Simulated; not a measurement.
# Na_Al in AlN: formation energy and charge states

Na on an Al site (Na_Al) in AlN (P6₃mc), in a supercell of 72 atoms, by r²SCAN. Formation energies are given with chemical potentials of the pure elements. For Al that is the Al-rich limit. Other conditions shift all charge states alike, by an amount that depends on the compounds of Na too. The solid line is the lowest formation energy, dotted lines continue each charge state, and the slope is the charge.

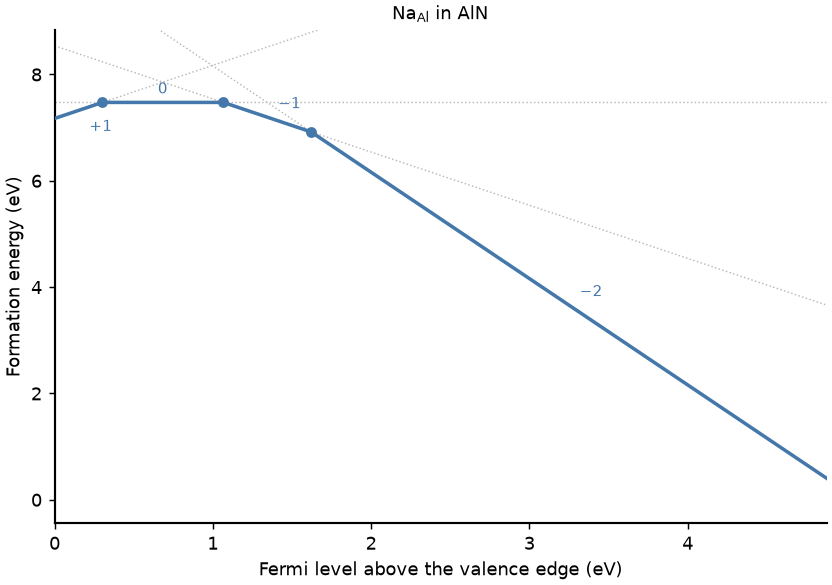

As the Fermi level rises through the gap, the lowest state goes +1 → 0 → −1 → −2. The transition levels are ε(+1/0) = 0.30 eV, ε(0/−1) = 1.07 eV and ε(−1/−2) = 1.62 eV, counted from the valence edge.

Charge states from +1 to −2 were run. The corrections for finite cell size reach 1.11 eV. The gap is 4.88 eV in r²SCAN, as a rule still less than the measured one. The chemical potential of Na is that of the pure element; where a compound with the host's elements holds it more firmly, the true limit is lower, which raises all these energies alike and leaves the levels alone.

Unless a measurement is named, the values are calculated.

Wall times in the study that this comes from, which may hold more runs than are used here, all on 4 threads of Arm Neoverse V1, shared host:

| run | level | formula | atoms | charge | k-mesh | cutoff | runs | wall time |
| --- | --- | --- | --- | --- | --- | --- | --- | --- |
| relaxation of atoms | r2SCAN | NaAl35N36 | 72 | -2 | 1×1×1 | 500 eV | 1 | 95 s |
| relaxation of atoms | r2SCAN, spin-polarised | NaAl35N36 | 72 | -1 | 1×1×1 | 500 eV | 1 | 4.5 min |
| relaxation of atoms | r2SCAN | NaAl35N36 | 72 | 0 | 1×1×1 | 500 eV | 1 | 2.5 min |
| relaxation of atoms | r2SCAN, spin-polarised | NaAl35N36 | 72 | 0 | 1×1×1 | 500 eV | 1 | 5.2 min |
| relaxation of atoms | r2SCAN, spin-polarised | NaAl35N36 | 72 | +1 | 1×1×1 | 500 eV | 2 | 4 to 5.1 min each |
| relaxation of atoms and bands | r2SCAN | AlN | 8 | 0 | 3×3×1 | 500 eV | 1 | 11 s |
| SCF, from a saved state | r2SCAN | NaAl35N36 | 72 | -2 | 2×2×2 | 500 eV | 1 | 78 s |
| SCF, from a saved state | r2SCAN | NaAl35N36 | 72 | 0 | 2×2×2 | 500 eV | 5 | 1.7 to 1.8 min each |
| SCF and fields at the nuclei, from a saved state | r2SCAN, spin-polarised | NaAl35N36 | 72 | -1 | 2×2×2 | 500 eV | 1 | 4.6 min |
| SCF and fields at the nuclei, from a saved state | r2SCAN, spin-polarised | NaAl35N36 | 72 | 0 | 2×2×2 | 500 eV | 1 | 4.5 min |
| SCF and fields at the nuclei, from a saved state | r2SCAN, spin-polarised | NaAl35N36 | 72 | +1 | 2×2×2 | 500 eV | 2 | 3.6 to 3.9 min each |
| SCF and bands | r2SCAN | AlN | 8 | 0 | 6×6×2 | 500 eV | 1 | 7.8 s |
| place-levels (post-processing) | r2SCAN | NaAl35N36 | 72 | 0 | – | – | 1 | 0.75 s |

Each time is that of one step. Some steps read the files of earlier runs, which need not all be listed here.
